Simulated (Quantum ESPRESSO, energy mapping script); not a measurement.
**MnPt: J from the energies of magnetic orders**

Aim: the exchange couplings of MnPt from the energies of a few collinear orders, and the ordering temperature that they give.

Main program and level: Quantum ESPRESSO 7.5; PBE; plane waves, collinear spin, no spin–orbit coupling.

## Step 1: Starting point

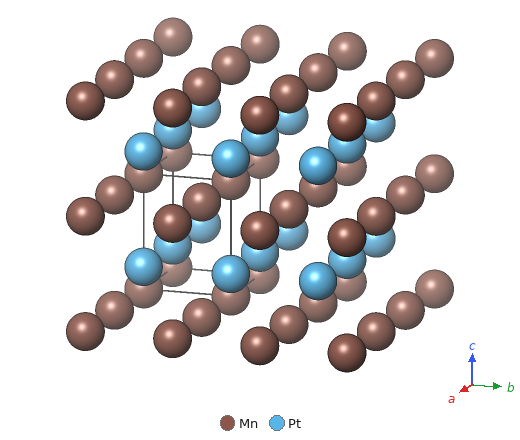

The starting structure, seen slightly off an axis (manganese brown, platinum blue). 3×3×2 cells are drawn. Some periodic images of atoms are drawn too.

A plain semilocal functional is the cheapest rung. It tends to spread open shells too far. These runs use Quantum ESPRESSO.

## Step 2: Parallel start in cell A (4 atoms)

The parallel order is the zero of energy for this cell and mesh.

The potential files are GBRV's for PBE; pw.x takes the functional from them.

File pw.in:

```
&control
  calculation = 'scf'
  prefix = 'pw'
  outdir = './tmp/'
  pseudo_dir = './pseudo/'
  verbosity = 'low'
/
&system
  ibrav = 0
  nat = 4
  ntyp = 2
  ecutwfc = 45
  ecutrho = 360
  nbnd = 52
  occupations = 'smearing'
  smearing = 'fd'
  degauss = 0.00734986
  nspin = 2
  starting_magnetization(1) = 0.2333
/
&electrons
  conv_thr = 1.0e-08
  electron_maxstep = 120
  mixing_beta = 0.3
  mixing_mode = 'plain'
/
ATOMIC_SPECIES
  Mn 54.9380 Mn.upf
  Pt 195.0840 Pt.upf
CELL_PARAMETERS angstrom
  -2.83000000 0.00000000 0.00000000
  0.00000000 2.83000000 3.66000000
  0.00000000 2.83000000 -3.66000000
ATOMIC_POSITIONS crystal
  Mn 0.00000000 0.00000000 0.00000000
  Mn 0.00000000 0.50000000 0.50000000
  Pt 0.50000000 0.50000000 0.00000000
  Pt 0.50000000 0.00000000 0.50000000
K_POINTS automatic
  13 8 8 0 0 0
```

On the command line:

```sh
$ OMP_NUM_THREADS=1 mpirun -n 4 pw.x -nk 4 -in pw.in > pw.out
```

What it wrote:

```text
Program PWSCF v.7.5 starts
[...]
unit-cell volume          =     395.6221 (a.u.)^3
     number of atoms/cell      =            4
[...]
number of electrons       =        62.00
     number of Kohn-Sham states=           52
     kinetic-energy cutoff     =      45.0000  Ry
     charge density cutoff     =     360.0000  Ry
     scf convergence threshold =      1.0E-08
[...]
Exchange-correlation=  SLA  PW   PBX  PBC
[...]
atomic species   magnetization
[...]
8 Sym. Ops., with inversion, found
[...]
number of k points=   147  Fermi-Dirac smearing, width (Ry)=  0.0073
[...]
iteration #  1     ecut=    45.00 Ry     beta= 0.30
[...]
total energy              =    -843.18379778 Ry
     estimated scf accuracy    <       4.74849304 Ry
     total magnetization       =     4.92 Bohr mag/cell
     absolute magnetization    =     5.31 Bohr mag/cell
     iteration #  2     ecut=    45.00 Ry     beta= 0.30
[...]
total energy              =    -843.44099251 Ry
     estimated scf accuracy    <       1.79020023 Ry
     total magnetization       =     6.62 Bohr mag/cell
     absolute magnetization    =     6.67 Bohr mag/cell
     iteration #  3     ecut=    45.00 Ry     beta= 0.30
[...]
total energy              =    -843.64251676 Ry
     estimated scf accuracy    <       2.29893561 Ry
     total magnetization       =     5.78 Bohr mag/cell
     absolute magnetization    =     5.97 Bohr mag/cell
     iteration #  4     ecut=    45.00 Ry     beta= 0.30
[...]
total energy              =    -843.89006970 Ry
     estimated scf accuracy    <       0.05666063 Ry
     total magnetization       =     7.69 Bohr mag/cell
     absolute magnetization    =     7.78 Bohr mag/cell
     iteration #  5     ecut=    45.00 Ry     beta= 0.30
[...]
total energy              =    -843.90040952 Ry
     estimated scf accuracy    <       0.02403364 Ry
     total magnetization       =     7.75 Bohr mag/cell
     absolute magnetization    =     7.85 Bohr mag/cell
     iteration #  6     ecut=    45.00 Ry     beta= 0.30
[...]
total energy              =    -843.90600464 Ry
     estimated scf accuracy    <       0.00365990 Ry
     total magnetization       =     8.18 Bohr mag/cell
     absolute magnetization    =     8.35 Bohr mag/cell
     iteration #  7     ecut=    45.00 Ry     beta= 0.30
[...]
total energy              =    -843.90688425 Ry
     estimated scf accuracy    <       0.00246381 Ry
     total magnetization       =     8.20 Bohr mag/cell
     absolute magnetization    =     8.37 Bohr mag/cell
     iteration #  8     ecut=    45.00 Ry     beta= 0.30
[...]
total energy              =    -843.90739134 Ry
     estimated scf accuracy    <       0.00173887 Ry
     total magnetization       =     8.26 Bohr mag/cell
     absolute magnetization    =     8.44 Bohr mag/cell
     iteration #  9     ecut=    45.00 Ry     beta= 0.30
[...]
total energy              =    -843.90769424 Ry
     estimated scf accuracy    <       0.00013298 Ry
     total magnetization       =     8.34 Bohr mag/cell
     absolute magnetization    =     8.54 Bohr mag/cell
     iteration # 10     ecut=    45.00 Ry     beta= 0.30
[...]
total energy              =    -843.90771009 Ry
     estimated scf accuracy    <       0.00005997 Ry
     total magnetization       =     8.34 Bohr mag/cell
     absolute magnetization    =     8.55 Bohr mag/cell
     iteration # 11     ecut=    45.00 Ry     beta= 0.30
[...]
total energy              =    -843.90772578 Ry
     estimated scf accuracy    <       0.00001314 Ry
     total magnetization       =     8.36 Bohr mag/cell
     absolute magnetization    =     8.56 Bohr mag/cell
     iteration # 12     ecut=    45.00 Ry     beta= 0.30
[...]
total energy              =    -843.90772821 Ry
     estimated scf accuracy    <       0.00000150 Ry
     total magnetization       =     8.35 Bohr mag/cell
     absolute magnetization    =     8.56 Bohr mag/cell
     iteration # 13     ecut=    45.00 Ry     beta= 0.30
[...]
total energy              =    -843.90772892 Ry
     estimated scf accuracy    <       0.00000004 Ry
     total magnetization       =     8.35 Bohr mag/cell
     absolute magnetization    =     8.56 Bohr mag/cell
     iteration # 14     ecut=    45.00 Ry     beta= 0.30
[...]
total energy              =    -843.90772895 Ry
     estimated scf accuracy    <       0.00000001 Ry
     total magnetization       =     8.35 Bohr mag/cell
     absolute magnetization    =     8.56 Bohr mag/cell
     iteration # 15     ecut=    45.00 Ry     beta= 0.30
[...]
Magnetic moment per site  (integrated on atomic sphere of radius R)
     atom   1 (R=0.395)  charge= 13.6098  magn=  3.7335
     atom   2 (R=0.395)  charge= 13.6098  magn=  3.7335
     atom   3 (R=0.395)  charge= 13.8945  magn=  0.3659
     atom   4 (R=0.395)  charge= 13.8945  magn=  0.3659
     End of self-consistent calculation
     Number of k-points >= 100: set verbosity='high' to print the bands.
     the Fermi energy is    18.9681 ev
!    total energy              =    -843.90772897 Ry
     estimated scf accuracy    <          7.1E-10 Ry
     smearing contrib. (-TS)   =      -0.00625129 Ry
     internal energy E=F+TS    =    -843.90147767 Ry
     The total energy is F=E-TS. E is the sum of the following terms:
     one-electron contribution =    -238.14850027 Ry
     hartree contribution      =     161.99592018 Ry
     xc contribution           =    -167.26995894 Ry
     ewald contribution        =    -600.47893865 Ry
     total magnetization       =     8.35 Bohr mag/cell
     absolute magnetization    =     8.56 Bohr mag/cell
     convergence has been achieved in  15 iterations
=------------------------------------------------------------------------------=
   JOB DONE.
=------------------------------------------------------------------------------=
```

Run time: 3.1 min. Hardware: 4 MPI ranks of Arm Neoverse V1, shared host; peak memory 0.9 GiB.

Spin moment in the sphere by atom:

| atom | spin moment in the sphere (μB) |
| --- | --- |
| Mn1 | 3.73 |
| Mn2 | 3.73 |
| Pt3 | 0.37 |
| Pt4 | 0.37 |

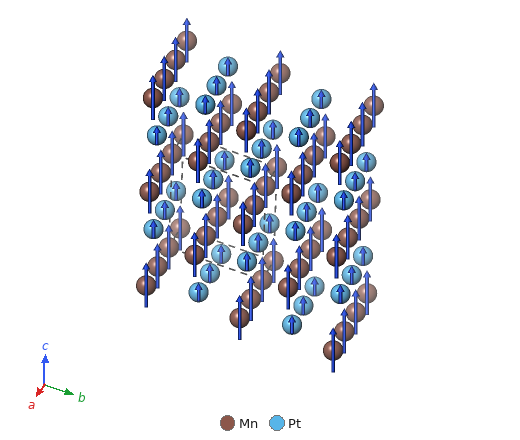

Spin moment in the sphere as arrows, the longest 3.73 μB. Up and down stand for the sign. Arrows give size and sign along the axis of quantisation, drawn up and down the page. Each arrow also spans its atom, so small moments look longer than they are. 3×2×2 cells are drawn. Some periodic images of atoms are drawn too.

The run ends ferromagnetic.

## Step 3: Run 2 (compensated +−; cell A, 4 atoms)

This order reverses 2 of the 4 neighbours at 2.83 Å, 2 of the 2 neighbours at 3.66 Å and 4 of the 4 neighbours at 4.00 Å, counted for an average magnetic atom.

pw.in, as its differences from that of step 2:

```diff
@@ -10,6 +10,6 @@
   nat = 4
-  ntyp = 2
+  ntyp = 3
   ecutwfc = 45
   ecutrho = 360
-  nbnd = 52
+  nbnd = 49
   occupations = 'smearing'
@@ -19,2 +19,3 @@
   starting_magnetization(1) = 0.2333
+  starting_magnetization(2) = -0.2333
 /
@@ -27,3 +28,4 @@
 ATOMIC_SPECIES
-  Mn 54.9380 Mn.upf
+  Mn1 54.9380 Mn.upf
+  Mn2 54.9380 Mn.upf
   Pt 195.0840 Pt.upf
@@ -34,4 +36,4 @@
 ATOMIC_POSITIONS crystal
-  Mn 0.00000000 0.00000000 0.00000000
-  Mn 0.00000000 0.50000000 0.50000000
+  Mn1 0.00000000 0.00000000 0.00000000
+  Mn2 0.00000000 0.50000000 0.50000000
   Pt 0.50000000 0.50000000 0.00000000
```

What it wrote:

```text
[banner, memory and clock lines left out]
Program PWSCF v.7.5 starts
[...]
unit-cell volume          =     395.6221 (a.u.)^3
     number of atoms/cell      =            4
[...]
number of electrons       =        62.00
     number of Kohn-Sham states=           49
     kinetic-energy cutoff     =      45.0000  Ry
     charge density cutoff     =     360.0000  Ry
     scf convergence threshold =      1.0E-08
[...]
Exchange-correlation=  SLA  PW   PBX  PBC
[...]
atomic species   magnetization
[...]
8 Sym. Ops., with inversion, found
[...]
number of k points=   147  Fermi-Dirac smearing, width (Ry)=  0.0073
[...]
iteration #  1     ecut=    45.00 Ry     beta= 0.30
[...]
total energy              =    -843.23175360 Ry
     estimated scf accuracy    <       4.67081153 Ry
     total magnetization       =     0.00 Bohr mag/cell
     absolute magnetization    =     5.43 Bohr mag/cell
     iteration #  2     ecut=    45.00 Ry     beta= 0.30
[...]
total energy              =    -843.48934736 Ry
     estimated scf accuracy    <       1.61826741 Ry
     total magnetization       =    -0.00 Bohr mag/cell
     absolute magnetization    =     6.62 Bohr mag/cell
     iteration #  3     ecut=    45.00 Ry     beta= 0.30
[...]
total energy              =    -843.64924586 Ry
     estimated scf accuracy    <       2.35994081 Ry
     total magnetization       =    -0.00 Bohr mag/cell
     absolute magnetization    =     5.81 Bohr mag/cell
[...]
total energy              =    -843.91466520 Ry
[...]
iteration # 13     ecut=    45.00 Ry     beta= 0.30
[...]
total energy              =    -843.91466534 Ry
     estimated scf accuracy    <       0.00000001 Ry
     total magnetization       =     0.00 Bohr mag/cell
     absolute magnetization    =     7.86 Bohr mag/cell
     iteration # 14     ecut=    45.00 Ry     beta= 0.30
[...]
Magnetic moment per site  (integrated on atomic sphere of radius R)
     atom   1 (R=0.395)  charge= 13.6052  magn=  3.6965
     atom   2 (R=0.395)  charge= 13.6051  magn= -3.6965
     atom   3 (R=0.395)  charge= 13.8916  magn=  0.0000
     atom   4 (R=0.395)  charge= 13.8916  magn=  0.0000
     End of self-consistent calculation
     Number of k-points >= 100: set verbosity='high' to print the bands.
     the Fermi energy is    19.1414 ev
!    total energy              =    -843.91466537 Ry
     estimated scf accuracy    <          8.6E-09 Ry
     smearing contrib. (-TS)   =      -0.00664689 Ry
     internal energy E=F+TS    =    -843.90801847 Ry
     The total energy is F=E-TS. E is the sum of the following terms:
     one-electron contribution =    -237.97819380 Ry
     hartree contribution      =     161.76266699 Ry
     xc contribution           =    -167.21355301 Ry
     ewald contribution        =    -600.47893865 Ry
     total magnetization       =     0.00 Bohr mag/cell
     absolute magnetization    =     7.86 Bohr mag/cell
     convergence has been achieved in  14 iterations
```

It took 2.7 min on 4 MPI ranks; peak memory 0.88 GiB; 11 min of CPU time.

Spin moment in the sphere by atom:

```
atom  spin moment in the sphere (μB)
 Mn1                            3.70
 Mn2                           -3.70
 Pt3                            0.00
 Pt4                            0.00
```

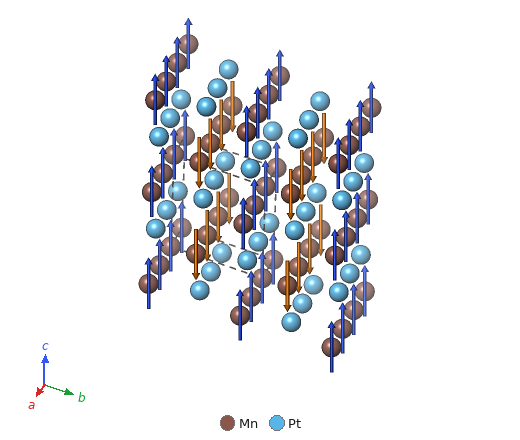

Spin moment in the sphere as arrows, the longest 3.70 μB. Up and down stand for the sign. Arrows give size and sign along the axis of quantisation, drawn up and down the page. The two directions have two colours. 3×2×2 cells are drawn. Some periodic images of atoms are drawn too.

The run ends antiferromagnetic, 45.84 meV a magnetic atom below the parallel order of its cell (energies taken at zero occupation width, not the printed F).

## Step 4: Run 3 (parallel; cell B, 4 atoms)

A new cell needs its own zero of energy.

This run holds the same structure in another cell (b 4.626 → 2.830 Å, c 4.626 → 7.320 Å, α 104.6 → 90.0°).

File pw.in:

```
&control
  calculation = 'scf'
  prefix = 'pw'
  outdir = './tmp/'
  pseudo_dir = './pseudo/'
  verbosity = 'low'
/
&system
  ibrav = 0
  nat = 4
  ntyp = 2
  ecutwfc = 45
  ecutrho = 360
  nbnd = 52
  occupations = 'smearing'
  smearing = 'fd'
  degauss = 0.00734986
  nspin = 2
  starting_magnetization(1) = 0.2333
/
&electrons
  conv_thr = 1.0e-08
  electron_maxstep = 120
  mixing_beta = 0.3
  mixing_mode = 'plain'
/
ATOMIC_SPECIES
  Mn 54.9380 Mn.upf
  Pt 195.0840 Pt.upf
CELL_PARAMETERS angstrom
  2.83000000 0.00000000 0.00000000
  0.00000000 2.83000000 0.00000000
  0.00000000 0.00000000 7.32000000
ATOMIC_POSITIONS crystal
  Mn 0.00000000 0.00000000 0.00000000
  Mn 0.00000000 0.00000000 0.50000000
  Pt 0.50000000 0.50000000 0.25000000
  Pt 0.50000000 0.50000000 0.75000000
K_POINTS automatic
  13 13 5 0 0 0
```

What it wrote:

```text
[banner, memory and clock lines left out]
Program PWSCF v.7.5 starts
[...]
unit-cell volume          =     395.6221 (a.u.)^3
     number of atoms/cell      =            4
[...]
number of electrons       =        62.00
     number of Kohn-Sham states=           52
     kinetic-energy cutoff     =      45.0000  Ry
     charge density cutoff     =     360.0000  Ry
[...]
internal energy E=F+TS    =    -843.90188304 Ry
     The total energy is F=E-TS. E is the sum of the following terms:
     one-electron contribution =    -238.14809730 Ry
     hartree contribution      =     161.99492280 Ry
     xc contribution           =    -167.26976989 Ry
     ewald contribution        =    -600.47893865 Ry
     total magnetization       =     8.35 Bohr mag/cell
     absolute magnetization    =     8.56 Bohr mag/cell
     convergence has been achieved in  14 iterations
[key lines of the parts left out:]
!    total energy              =    -843.90793524 Ry
the Fermi energy is    18.9726 ev
```

Wall time 94 s (4 MPI ranks); peak memory 0.69 GiB.

The run ends ferromagnetic. For each magnetic atom its energy differs from the parallel run of the first cell by -2.08 meV, an error that one common reference would have brought in.

## Step 5: Order 4: compensated +−, cell B of 4 atoms

This order reverses 0 of the 4 neighbours at 2.83 Å, 2 of the 2 neighbours at 3.66 Å and 0 of the 4 neighbours at 4.00 Å, counted for an average magnetic atom.

pw.in, as its differences from that of step 4:

```diff
@@ -10,6 +10,6 @@
   nat = 4
-  ntyp = 2
+  ntyp = 3
   ecutwfc = 45
   ecutrho = 360
-  nbnd = 52
+  nbnd = 49
   occupations = 'smearing'
@@ -19,2 +19,3 @@
   starting_magnetization(1) = 0.2333
+  starting_magnetization(2) = -0.2333
 /
@@ -27,3 +28,4 @@
 ATOMIC_SPECIES
-  Mn 54.9380 Mn.upf
+  Mn1 54.9380 Mn.upf
+  Mn2 54.9380 Mn.upf
   Pt 195.0840 Pt.upf
@@ -34,4 +36,4 @@
 ATOMIC_POSITIONS crystal
-  Mn 0.00000000 0.00000000 0.00000000
-  Mn 0.00000000 0.00000000 0.50000000
+  Mn1 0.00000000 0.00000000 0.00000000
+  Mn2 0.00000000 0.00000000 0.50000000
   Pt 0.50000000 0.50000000 0.25000000
```

What it wrote:

```text
[banner, memory and clock lines left out]
Program PWSCF v.7.5 starts
[...]
unit-cell volume          =     395.6221 (a.u.)^3
     number of atoms/cell      =            4
[...]
number of electrons       =        62.00
     number of Kohn-Sham states=           49
     kinetic-energy cutoff     =      45.0000  Ry
     charge density cutoff     =     360.0000  Ry
[...]
internal energy E=F+TS    =    -843.90976469 Ry
     The total energy is F=E-TS. E is the sum of the following terms:
     one-electron contribution =    -238.12457009 Ry
     hartree contribution      =     161.95412091 Ry
     xc contribution           =    -167.26037686 Ry
     ewald contribution        =    -600.47893865 Ry
     total magnetization       =     0.00 Bohr mag/cell
     absolute magnetization    =     8.14 Bohr mag/cell
     convergence has been achieved in  14 iterations
[key lines of the parts left out:]
!    total energy              =    -843.91638648 Ry
the Fermi energy is    19.0303 ev
```

The job ended after 90 s (4 MPI ranks; peak memory 0.69 GiB; 6 min of CPU time).

The run ends antiferromagnetic, 55.56 meV a magnetic atom below the parallel order of its cell (energies taken at zero occupation width, not the printed F).

## Step 6: Run 5 (parallel; cell C, 4 atoms)

The parallel order again, as the reference for this cell.

This run holds the same structure in another cell (a 2.830 → 3.660 Å, b 2.830 → 4.002 Å, c 7.320 → 4.002 Å).

File pw.in:

```
&control
  calculation = 'scf'
  prefix = 'pw'
  outdir = './tmp/'
  pseudo_dir = './pseudo/'
  verbosity = 'low'
/
&system
  ibrav = 0
  nat = 4
  ntyp = 2
  ecutwfc = 45
  ecutrho = 360
  nbnd = 52
  occupations = 'smearing'
  smearing = 'fd'
  degauss = 0.00734986
  nspin = 2
  starting_magnetization(1) = 0.2333
/
&electrons
  conv_thr = 1.0e-08
  electron_maxstep = 120
  mixing_beta = 0.3
  mixing_mode = 'plain'
/
ATOMIC_SPECIES
  Mn 54.9380 Mn.upf
  Pt 195.0840 Pt.upf
CELL_PARAMETERS angstrom
  0.00000000 0.00000000 -3.66000000
  2.83000000 2.83000000 0.00000000
  2.83000000 -2.83000000 0.00000000
ATOMIC_POSITIONS crystal
  Mn 0.00000000 0.00000000 0.00000000
  Mn 0.00000000 0.50000000 0.50000000
  Pt 0.50000000 0.50000000 0.00000000
  Pt 0.50000000 0.00000000 0.50000000
K_POINTS automatic
  10 9 9 0 0 0
```

What it wrote:

```text
[banner, memory and clock lines left out]
Program PWSCF v.7.5 starts
[...]
unit-cell volume          =     395.6221 (a.u.)^3
     number of atoms/cell      =            4
[...]
number of electrons       =        62.00
     number of Kohn-Sham states=           52
     kinetic-energy cutoff     =      45.0000  Ry
     charge density cutoff     =     360.0000  Ry
[...]
internal energy E=F+TS    =    -843.90168545 Ry
     The total energy is F=E-TS. E is the sum of the following terms:
     one-electron contribution =    -238.14342265 Ry
     hartree contribution      =     161.98775039 Ry
     xc contribution           =    -167.26707455 Ry
     ewald contribution        =    -600.47893865 Ry
     total magnetization       =     8.33 Bohr mag/cell
     absolute magnetization    =     8.54 Bohr mag/cell
     convergence has been achieved in  14 iterations
[key lines of the parts left out:]
!    total energy              =    -843.90785314 Ry
the Fermi energy is    18.9720 ev
```

Run time: 1.8 min. Hardware: 4 MPI ranks; peak memory 0.7 GiB; 7.1 min of CPU time.

The run ends ferromagnetic. For each magnetic atom its energy differs from the parallel run of the first cell by -1.13 meV, an error that one common reference would have brought in.

## Step 7: Run 6 (compensated +−; cell C, 4 atoms)

This order reverses 4 of the 4 neighbours at 2.83 Å, 0 of the 2 neighbours at 3.66 Å and 0 of the 4 neighbours at 4.00 Å, counted for an average magnetic atom.

pw.in, as its differences from that of step 6:

```diff
@@ -10,6 +10,6 @@
   nat = 4
-  ntyp = 2
+  ntyp = 3
   ecutwfc = 45
   ecutrho = 360
-  nbnd = 52
+  nbnd = 49
   occupations = 'smearing'
@@ -19,2 +19,3 @@
   starting_magnetization(1) = 0.2333
+  starting_magnetization(2) = -0.2333
 /
@@ -27,3 +28,4 @@
 ATOMIC_SPECIES
-  Mn 54.9380 Mn.upf
+  Mn1 54.9380 Mn.upf
+  Mn2 54.9380 Mn.upf
   Pt 195.0840 Pt.upf
@@ -34,4 +36,4 @@
 ATOMIC_POSITIONS crystal
-  Mn 0.00000000 0.00000000 0.00000000
-  Mn 0.00000000 0.50000000 0.50000000
+  Mn1 0.00000000 0.00000000 0.00000000
+  Mn2 0.00000000 0.50000000 0.50000000
   Pt 0.50000000 0.50000000 0.00000000
```

What it wrote:

```text
[banner, memory and clock lines left out]
Program PWSCF v.7.5 starts
[...]
unit-cell volume          =     395.6221 (a.u.)^3
     number of atoms/cell      =            4
[...]
number of electrons       =        62.00
     number of Kohn-Sham states=           49
     kinetic-energy cutoff     =      45.0000  Ry
     charge density cutoff     =     360.0000  Ry
[...]
internal energy E=F+TS    =    -843.95428624 Ry
     The total energy is F=E-TS. E is the sum of the following terms:
     one-electron contribution =    -237.85307361 Ry
     hartree contribution      =     161.56785933 Ry
     xc contribution           =    -167.19013331 Ry
     ewald contribution        =    -600.47893865 Ry
     total magnetization       =    -0.00 Bohr mag/cell
     absolute magnetization    =     7.89 Bohr mag/cell
     convergence has been achieved in  13 iterations
[key lines of the parts left out:]
!    total energy              =    -843.95626888 Ry
the Fermi energy is    19.3828 ev
```

The job ended after 92 s (4 MPI ranks; peak memory 0.7 GiB; 6.1 min of CPU time).

The run ends antiferromagnetic, 343.60 meV a magnetic atom below the parallel order of its cell (energies taken at zero occupation width, not the printed F).

(Part 1 of 2 ends here.)

[Logs and program files are shortened in this print: banners, set-up blocks, solver, clock and traceback lines can be left out without a mark of their own.]

[Logs are printed without paths, hosts, clocks, repeated set-up lines and the standing remarks that a program may print on its own settings, such as how far it seeks lower states.]

[Hosts, paths, dates, database ids (printed as entryN), source tags and the programs' standing remarks are cut or masked in the printed files.]

[Where a cell is said to come from a database of computed structures, the database is the Materials Project.]
